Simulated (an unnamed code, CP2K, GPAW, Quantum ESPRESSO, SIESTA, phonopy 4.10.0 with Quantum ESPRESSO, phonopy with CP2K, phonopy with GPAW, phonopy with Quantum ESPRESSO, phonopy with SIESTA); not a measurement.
**HfO2 (Fm-3m): zone-centre modes from displaced atoms**

Is this structure of HfO2 (Fm-3m) stable at the zone centre, and do the programs agree?

Method: DFT LDA, scalar-relativistic, plane waves, PseudoDojo norm-conserving pseudopotentials (first level), in Quantum ESPRESSO 7.5.

## Step 1: The starting structure

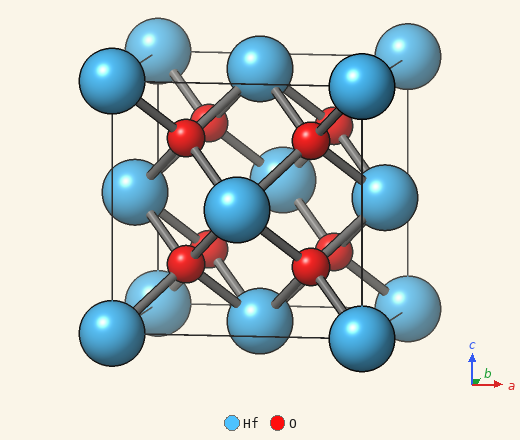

The cell as given, slightly off an axis (hafnium blue, oxygen red). This picture shows the conventional cell, with its axes. Some periodic images of atoms are drawn too.

## Step 2: A first look

A cheap run with smearing and empty bands tells whether the crystal has a gap, which sets the smearing width and the k meshes later on.

This step: DFT LDA, scalar-relativistic, plane waves, PAW; PAW set soft_1 (unnamed code).

input.yaml

```yaml
crystal:
  lattice:
    - [0.0, 2.5575, 2.5575]
    - [2.5575, 0.0, 2.5575]
    - [2.5575, 2.5575, 0.0]
  atoms:
    - { symbol: Hf, position: [0.0, 0.0, 0.0] }
    - { symbol: O, position: [0.25, 0.25, 0.25] }
    - { symbol: O, position: [0.75, 0.75, 0.75] }
kpoints:
  mp_grid: { grid: [6, 6, 6] }
hamiltonian:
  xc: lda
  pseudopotentials: { kind: paw, paw: { folder: soft_1 }, xc_functional: pbe }
scf:
  occupations: { method: gaussian, width: 0.1 }
output:
  forces: true
  stress: true
  eigenvalues: true
```

The run is started by

```console
$ dft run input.yaml --threads 4 --pin off --max-ram 9216MiB --backend cpu --events-out ev --progress --plain --runs-dir out
```

Numbers of over 12 decimals in the logs are rounded to 6 here.

Output:

```text
Engine: dft, aarch64-unknown-linux-gnu
Pseudopotentials: kind: paw
Pseudopotential: Hf, paw, valence charge 26, recommended cutoff 420 eV (normal), soft_1/Hf.paw
Pseudopotential: O, paw, valence charge 6, recommended cutoff 420 eV (normal), soft_1/O.paw
Functional definition: SPW92
  exchange = slater_x
  correlation = pw_c
Crystal: 3 atoms, lattice volume = 33.456 Å³
Basis set: ecut = 420 eV, 645 PW (Γ)
Bands: 23, of which v1, the nominal top of the filled ones, is band 19 counted from 1 (18 counted from 0)
Symmetry: 48 space group operations
Space group: Fm-3m (ITA 225), of the structure as read, at distance tolerance 3.2e-5 Å
k-points: 16 of 216
Non-local potential: Hf, projectors of the file, l = 0: 3, l = 1: 2, l = 2: 2, l = 3: 3
Non-local potential: O, projectors of the file, l = 0: 2, l = 1: 2, l = 2: 1
PAW form: soft (Blöchl's): semilocal exchange-correlation on the pseudo side does not see the compensation charge
[...]
E_core_change = 2.650931  (= ΣΔE_core)
  E_smearing   = -0.000000  (= −TS)
  E_closure    = 0.000000  (closes the sum)
  Σ components = -16593.501882   (vs F -16593.501882, Δ=0.00e0)
--- Forces (eV/Å), atoms counted from 1 ---
  atom   1  Hf    -0.00000000     0.00000000    -0.00000000
  atom   2  O     -0.00000000    -0.00000000     0.00000000
  atom   3  O     -0.00000000     0.00000000    -0.00000000
  max |Σ_I F_I| component: 1.73e-18 eV/Å
--- Stress (GPa, compression-positive) ---
      -16.458963      -0.000000       0.000000
       -0.000000     -16.458963      -0.000000
        0.000000      -0.000000     -16.458963
  P = ⅓ Tr σ = -16.4590 GPa (-164.590 kbar)
--- Band table (eV; the first three rows and the last of 16) ---
  k-point 0: bands = [... 15 lower, 8.6330, 13.3097, 13.3097, 13.3097, 17.5526, 17.5526, 19.3268, 23.9601]
  k-point 1: bands = [... 15 lower, 9.3413, 12.5516, 12.8496, 12.8496, 17.9945, 17.9945, 20.2770, 22.9405]
  k-point 2: bands = [... 15 lower, 10.6485, 11.3619, 12.2527, 12.2527, 18.3420, 18.3420, 20.4778, 23.0453]
  k-point 15: bands = [... 15 lower, 10.9078, 11.8454, 12.4609, 13.7738, 18.1046, 18.9693, 20.4467, 21.1055]
[key lines of the parts left out:]
SCF converged after 8 iterations
Free energy (F): -16593.501882 eV
Fermi energy:    15.675086 eV
```

Elapsed: 0.48 s, on 4 threads of Arm Neoverse V2, shared host; peak memory 0.27 GiB.

Numbers from this step:

```yaml
pressure: -16.46 GPa
gap_on_the_k_mesh: 3.506 eV
volume_per_atom: 11.15 Å³
```

A gap of 3.5 eV opens on this mesh, so the crystal is taken as an insulator; the start stands at -16 GPa.

## Step 3: Relaxing the cell, Quantum ESPRESSO LDA

A level has its own equilibrium cell, which is sought here; levels that aren't relaxed below take the first one's cell. Plane waves with PseudoDojo NC potentials: the basis doesn't move with the atoms and converges with the cutoff.

This step: DFT LDA, scalar-relativistic, plane waves, PseudoDojo norm-conserving pseudopotentials (Quantum ESPRESSO 7.5).

relax.py

```python
import os
import numpy as np
from ase.io import read, write
from ase.calculators.espresso import Espresso, EspressoProfile
from ase.constraints import FixSymmetry
from ase.optimize import BFGS
from ase.filters import FrechetCellFilter

def calculator(label):
    return Espresso(profile=EspressoProfile(command='mpirun -n 4 pw.x -nk 4', pseudo_dir=os.path.abspath('pseudo')), directory=label,
                    pseudopotentials={'Hf': 'Hf.upf', 'O': 'O.upf'}, kpts=(6, 6, 6),
                    input_data=dict(ecutwfc=88.0, ecutrho=352.0, occupations='smearing', smearing='gaussian', degauss=0.002, conv_thr=1e-10,
                                    mixing_beta=0.7, electron_maxstep=200, tprnfor=True, tstress=True, disk_io='none'))

atoms = read('POSCAR')
atoms.set_constraint(FixSymmetry(atoms, symprec=1e-3))
atoms.calc = calculator('relax')
opt = BFGS(FrechetCellFilter(atoms), trajectory='relax.traj')
if not opt.run(fmax=0.002, steps=80):
    raise RuntimeError('relaxation not converged')
print('cell', atoms.cell.cellpar().round(4), 'volume per atom', round(atoms.get_volume() / len(atoms), 4))
```

POSCAR

```
Hf O 
 1.0000000000000000
     0.0000000000000000    2.5575000000000001    2.5575000000000001
     2.5575000000000001    0.0000000000000000    2.5575000000000001
     2.5575000000000001    2.5575000000000001    0.0000000000000000
 Hf  O  
   1   2
Direct
  0.0000000000000000  0.0000000000000000 -0.0000000000000000
  0.2500000000000000  0.2500000000000000  0.2500000000000000
  0.7500000000000000  0.7500000000000000  0.7500000000000000
```

The run is started by

```console
$ python relax.py
```

Output:

```text
[clock times left out]
Step          Energy          fmax
BFGS:    0    -2440.929704        1.533089
BFGS:    1    -2441.019353        1.194592
BFGS:    2    -2441.145053        0.148034
BFGS:    3    -2441.146812        0.011821
BFGS:    4    -2441.146822        0.000178
cell [ 3.5084  3.5084  3.5084 60.     60.     60.    ] volume per atom 10.179
```

Step by step:

```csv
step,energy less that of the first step (eV),volume (Å³)
1,0.0000,33.46
2,-0.0896,32.73
3,-0.2153,30.30
4,-0.2171,30.56
5,-0.2171,30.54
```

| conventional cell, symmetrised | before | after | change |
| --- | --- | --- | --- |
| a (Å) | 5.115 | 4.962 | -3.0 % |
| b (Å) | 5.115 | 4.962 | -3.0 % |
| c (Å) | 5.115 | 4.962 | -3.0 % |
| volume (Å³/atom) | 11.15 | 10.18 | -8.7 % |

Final coordinates:

```
CELL_PARAMETERS angstrom
0.00000 2.48084 2.48084
2.48084 0.00000 2.48084
2.48084 2.48084 0.00000
ATOMIC_POSITIONS crystal
Hf 0.00000 0.00000 0.00000
O 0.25000 0.25000 0.25000
O 0.75000 0.75000 0.75000
```

Worked out from the results:

- volume per atom: 10.18 Å³

The cutoff is raised for this step, since the stress converges more slowly than the forces and a low one would shrink the cell.

## Step 4: Forces on displaced atoms, Quantum ESPRESSO LDA (own cell)

At the zone centre all cells move alike, so single atoms of the unit cell are moved, by 0.02 Å along the few directions that symmetry leaves unlike.

forces.py

```python
import os
import numpy as np
from ase.io import read, write
from ase.calculators.espresso import Espresso, EspressoProfile
from glob import glob

def calculator(label):
    return Espresso(profile=EspressoProfile(command='mpirun -n 4 pw.x -nk 4', pseudo_dir=os.path.abspath('pseudo')), directory=label,
                    pseudopotentials={'Hf': 'Hf.upf', 'O': 'O.upf'}, kpts=(6, 6, 6),
                    input_data=dict(ecutwfc=72.0, ecutrho=288.0, occupations='smearing', smearing='gaussian', degauss=0.002, conv_thr=1e-10,
                                    mixing_beta=0.7, electron_maxstep=200, tprnfor=True, tstress=False, disk_io='none'))

forces = []
for name in sorted(glob('POSCAR-*')):
    atoms = read(name, format='vasp')
    atoms.calc = calculator(name.replace('POSCAR', 'disp'))
    forces.append(atoms.get_forces())
    print(name, 'energy', round(atoms.get_potential_energy(), 6), 'eV  largest force', round(float(abs(forces[-1]).max()), 5), 'eV/A', flush=True)
np.save('forces.npy', np.array(forces))
```

POSCAR

```
Hf O 
 1.0000000000000000
     0.0000000000000000    2.4808379000000005    2.4808379000000005
     2.4808379000000000    0.0000000000000000    2.4808379000000005
     2.4808379000000000    2.4808379000000005    0.0000000000000000
 Hf  O  
   1   2
Direct
  0.0000000000000000  0.0000000000000000  0.0000000000000000
  0.2500000000000000  0.2500000000000000  0.2500000000000000
  0.7500000000000000  0.7500000000000000  0.7500000000000000
```

displace.py

```python
import phonopy
from phonopy.interface.calculator import read_crystal_structure, write_supercells_with_displacements

cell, info = read_crystal_structure('POSCAR', interface_mode='vasp')
ph = phonopy.Phonopy(cell, supercell_matrix=[1, 1, 1], primitive_matrix='P')
ph.generate_displacements(distance=0.02)
write_supercells_with_displacements('vasp', ph.supercell, ph.supercells_with_displacements)
ph.save('phonopy_disp.yaml')
print(len(ph.supercells_with_displacements), 'displaced supercells of', len(ph.supercell), 'atoms')
```

The run is started by

```console
$ python displace.py
$ python forces.py
```

Output:

```text
POSCAR-001 energy -2441.126348 eV  largest force 0.09491 eV/A
POSCAR-002 energy -2441.125154 eV  largest force 0.17919 eV/A
```

The largest force components lie between 0.095 and 0.18 eV/Å.

## Step 5: Force constants by phonopy, Quantum ESPRESSO LDA (own cell)

Forces over shifts give the constants, symmetry fills in the rest, and the drift of the forces is removed so that the acoustic modes vanish at Γ.

phonons.py

```python
import numpy as np
import phonopy

ph = phonopy.load('phonopy_disp.yaml', produce_fc=False, is_nac=False)
f = np.load('forces.npy')
ph.forces = f - f.mean(axis=1, keepdims=True)
ph.produce_force_constants()
ph.symmetrize_force_constants()
ph.run_qpoints([[0, 0, 0]])
print('THz', np.round(ph.qpoints.frequencies[0], 3))
ph.set_irreps([0, 0, 0], degeneracy_tolerance=0.05)
ph.show_irreps()
```

The run is started by

```console
$ python phonons.py
```

Output:

```text
THz [-0.    -0.    -0.     7.772  7.772  7.772 18.329 18.329 18.329]

-------------------------------
  Irreducible representations
-------------------------------
q-point: [0. 0. 0.]
Point group: m-3m
Point group at q-point: m-3m

Original rotation matrices:

     1         2         3         4         5         6
 --------  --------  --------  --------  --------  --------
  1  0  0  -1  0  0   1  1  1  -1 -1 -1   0  1  0   0 -1  0
  0  1  0   0 -1  0   0  0 -1   0  0  1   1  0  0  -1  0  0
  0  0  1   0  0 -1  -1  0  0   1  0  0  -1 -1 -1   1  1  1

     7         8         9        10        11        12
 --------  --------  --------  --------  --------  --------
  0  0 -1   0  0  1  -1 -1 -1   1  1  1   0 -1  0   0  1  0
  1  1  1  -1 -1 -1   0  0  1   0  0 -1  -1  0  0   1  0  0
  0 -1  0   0  1  0   0  1  0   0 -1  0   0  0 -1   0  0  1

    13        14        15        16        17        18
 --------  --------  --------  --------  --------  --------
  0  0  1   0  0 -1  -1  0  0   1  0  0   0  0  1   0  0 -1
 -1 -1 -1   1  1  1   0 -1  0   0  1  0   1  0  0  -1  0  0
  1  0  0  -1  0  0   1  1  1  -1 -1 -1   0  1  0   0 -1  0

    19        20        21        22        23        24
 --------  --------  --------  --------  --------  --------
 -1  0  0   1  0  0  -1 -1 -1   1  1  1   0 -1  0   0  1  0
  1  1  1  -1 -1 -1   0  1  0   0 -1  0   0  0 -1   0  0  1
  0  0 -1   0  0  1   1  0  0  -1  0  0   1  1  1  -1 -1 -1

    25        26        27        28        29        30
 --------  --------  --------  --------  --------  --------
  0  1  0   0 -1  0   0  0 -1   0  0  1   1  0  0  -1  0  0
 -1 -1 -1   1  1  1   0 -1  0   0  1  0   0  0  1   0  0 -1
  0  0  1   0  0 -1  -1  0  0   1  0  0  -1 -1 -1   1  1  1

    31        32        33        34        35        36
 --------  --------  --------  --------  --------  --------
  1  1  1  -1 -1 -1   0  1  0   0 -1  0   0  0 -1   0  0  1
[...]
37        38        39        40        41        42
 --------  --------  --------  --------  --------  --------
[...]
43        44        45        46        47        48
 --------  --------  --------  --------  --------  --------
[...]
Transformation matrix:

 0.000  0.500  0.500
 0.500  0.000  0.500
 0.500  0.500  0.000

Rotation matrices after transformation matrix:

     E         i        C4        S4       C4^2       sgh
 --------  --------  --------  --------  --------  --------
[...]
C4        S4       C4^2       sgh       C2        sgd
 --------  --------  --------  --------  --------  --------
[...]
C4^2       sgh       C2        sgd       C3        S6
 --------  --------  --------  --------  --------  --------
[...]
C2        sgd       C3        S6        C4        S4
 --------  --------  --------  --------  --------  --------
[...]
C3        S6        C2        sgd       C3        S6
 --------  --------  --------  --------  --------  --------
[...]
C4        S4        C3        S6        C4        S4
 --------  --------  --------  --------  --------  --------
[...]
0  1  0   0 -1  0   0  0  1   0  0 -1   0  0  1   0  0 -1
  1  0  0  -1  0  0   1  0  0  -1  0  0   0 -1  0   0  1  0

    C3        S6        C2        sgd       C3        S6
 --------  --------  --------  --------  --------  --------
  0 -1  0   0  1  0  -1  0  0   1  0  0   0 -1  0   0  1  0
  0  0  1   0  0 -1   0  0  1   0  0 -1   0  0 -1   0  0  1
 -1  0  0   1  0  0   0  1  0   0 -1  0   1  0  0  -1  0  0

    C2        sgd       C3        S6        C4        S4
 --------  --------  --------  --------  --------  --------
 -1  0  0   1  0  0   0  1  0   0 -1  0   1  0  0  -1  0  0
  0  0 -1   0  0  1   0  0 -1   0  0  1   0  0 -1   0  0  1
  0 -1  0   0  1  0  -1  0  0   1  0  0   0  1  0   0 -1  0

Character table:

  1 (  -0.000): T1u
    ( 3,   0.0) ( 3, 180.0) ( 1,   0.0) ( 1, 180.0) ( 1, 180.0) ( 1,   0.0)
    ( 1,   0.0) ( 1, 180.0) ( 1, 180.0) ( 1,   0.0) ( 1, 180.0) ( 1,   0.0)
    ( 1, 180.0) ( 1,   0.0) ( 1, 180.0) ( 1,   0.0) ( 0,   0.0) ( 0,   0.0)
    ( 1, 180.0) ( 1,   0.0) ( 0,   0.0) ( 0,   0.0) ( 1,   0.0) ( 1, 180.0)
    ( 0,   0.0) ( 0,   0.0) ( 1, 180.0) ( 1,   0.0) ( 0,   0.0) ( 0,   0.0)
    ( 1,   0.0) ( 1, 180.0) ( 0,   0.0) ( 0,   0.0) ( 1,   0.0) ( 1, 180.0)
    ( 0,   0.0) ( 0,   0.0) ( 1, 180.0) ( 1,   0.0) ( 0,   0.0) ( 0,   0.0)
    ( 1, 180.0) ( 1,   0.0) ( 0,   0.0) ( 0,   0.0) ( 1,   0.0) ( 1, 180.0)

  4 (   7.772): T1u
    ( 3,   0.0) ( 3, 180.0) ( 1,   0.0) ( 1, 180.0) ( 1, 180.0) ( 1,   0.0)
    ( 1,   0.0) ( 1, 180.0) ( 1, 180.0) ( 1,   0.0) ( 1, 180.0) ( 1,   0.0)
    ( 1, 180.0) ( 1,   0.0) ( 1, 180.0) ( 1,   0.0) ( 0,   0.0) ( 0,   0.0)
    ( 1, 180.0) ( 1,   0.0) ( 0,   0.0) ( 0,   0.0) ( 1,   0.0) ( 1, 180.0)
    ( 0,   0.0) ( 0,   0.0) ( 1, 180.0) ( 1,   0.0) ( 0,   0.0) ( 0,   0.0)
    ( 1,   0.0) ( 1, 180.0) ( 0,   0.0) ( 0,   0.0) ( 1,   0.0) ( 1, 180.0)
    ( 0,   0.0) ( 0,   0.0) ( 1, 180.0) ( 1,   0.0) ( 0,   0.0) ( 0,   0.0)
    ( 1, 180.0) ( 1,   0.0) ( 0,   0.0) ( 0,   0.0) ( 1,   0.0) ( 1, 180.0)

  7 (  18.329): T2g
    ( 3,   0.0) ( 3,   0.0) ( 1, 180.0) ( 1, 180.0) ( 1, 180.0) ( 1, 180.0)
    ( 1, 180.0) ( 1, 180.0) ( 1, 180.0) ( 1, 180.0) ( 1,   0.0) ( 1,   0.0)
    ( 1, 180.0) ( 1, 180.0) ( 1,   0.0) ( 1,   0.0) ( 0,   0.0) ( 0,   0.0)
    ( 1,   0.0) ( 1,   0.0) ( 0,   0.0) ( 0,   0.0) ( 1, 180.0) ( 1, 180.0)
    ( 0,   0.0) ( 0,   0.0) ( 1,   0.0) ( 1,   0.0) ( 0,   0.0) ( 0,   0.0)
    ( 1, 180.0) ( 1, 180.0) ( 0,   0.0) ( 0,   0.0) ( 1, 180.0) ( 1, 180.0)
    ( 0,   0.0) ( 0,   0.0) ( 1,   0.0) ( 1,   0.0) ( 0,   0.0) ( 0,   0.0)
    ( 1,   0.0) ( 1,   0.0) ( 0,   0.0) ( 0,   0.0) ( 1, 180.0) ( 1, 180.0)
```

Worked out from the results:

```yaml
highest_optical_zone_centre_mode_no_lo_to_term: 611.4 cm⁻¹
lowest_optical_zone_centre_mode: 259.3 cm⁻¹
```

No LO-TO term; unit eigenvectors of the mass-weighted matrix. The modes at Γ (shares of kinetic energy by element, %):

```
mode  frequency (cm⁻¹)  symmetry  Hf %  O %
   1               0.0       T1u    85   15
   2               0.0       T1u    85   15
   3               0.0       T1u    85   15
   4             259.3       T1u    15   85
   5             259.3       T1u    15   85
   6             259.3       T1u    15   85
   7             611.4       T2g     0  100
   8             611.4       T2g     0  100
   9             611.4       T2g     0  100
```

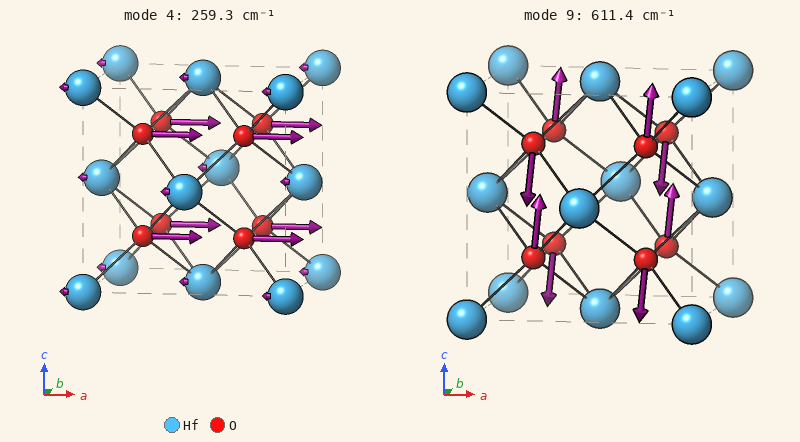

Displacement patterns of modes 4 and 9 at Γ; arrows are exaggerated. Some periodic images of atoms are drawn too.

The lowest optical mode at Γ lies at 259 cm⁻¹.

## Step 6: Forces on displaced atoms, GPAW LDA szp(dzp)

Atomic orbitals (szp(dzp)) on a grid make a smaller and less complete basis than plane waves.

This step: DFT LDA, scalar-relativistic, numerical atomic orbitals (szp(dzp)), GPAW PAW setups (GPAW 26.7.0).

forces.py

```python
import os
import numpy as np
from ase.io import read, write
from gpaw import GPAW, FermiDirac
from glob import glob
from ase.parallel import parprint, world

def calculator(label):
    return GPAW(mode='lcao', basis='szp(dzp)', h=0.14, xc='LDA', kpts={'size': (8, 8, 8), 'gamma': True},
                occupations=FermiDirac(0.01), convergence={'density': 1e-7}, maxiter=200, txt=label + '.txt')

forces = []
for name in sorted(glob('POSCAR-*')):
    atoms = read(name, format='vasp')
    atoms.calc = calculator(name.replace('POSCAR', 'disp'))
    forces.append(atoms.get_forces())
    parprint(name, 'energy', round(atoms.get_potential_energy(), 6), 'eV  largest force', round(float(abs(forces[-1]).max()), 5), 'eV/A', flush=True)
if world.rank == 0:
    np.save('forces.npy', np.array(forces))
```

POSCAR is that of step 4.

displace.py is that of step 4.

The run is started by

```console
$ python displace.py
$ mpirun -n 4 gpaw python forces.py
```

Output:

```text
POSCAR-001 energy -28.772284 eV  largest force 0.13422 eV/A
POSCAR-002 energy -28.772166 eV  largest force 0.23692 eV/A
```

Worked out from the results:

| Property | Result |
| --- | --- |
| net force left over, by displaced cell | 6.40e-4, 0.032 eV/Å |

The largest force components lie between 0.13 and 0.24 eV/Å. The forces don't sum to zero: up to 0.032 eV/Å is left over, a ripple of the grid that the frequencies inherit.

[end of part 1 of 3]

[Host names and launcher messages were left out of these logs when they were recorded.]

[Logs are printed without paths, hosts, clocks, repeated set-up lines and the standing remarks that a program may print on its own settings, such as how far it seeks lower states.]

[Hosts, paths, dates, database ids (printed as entryN), source tags and the programs' standing remarks are cut or masked in the printed files.]
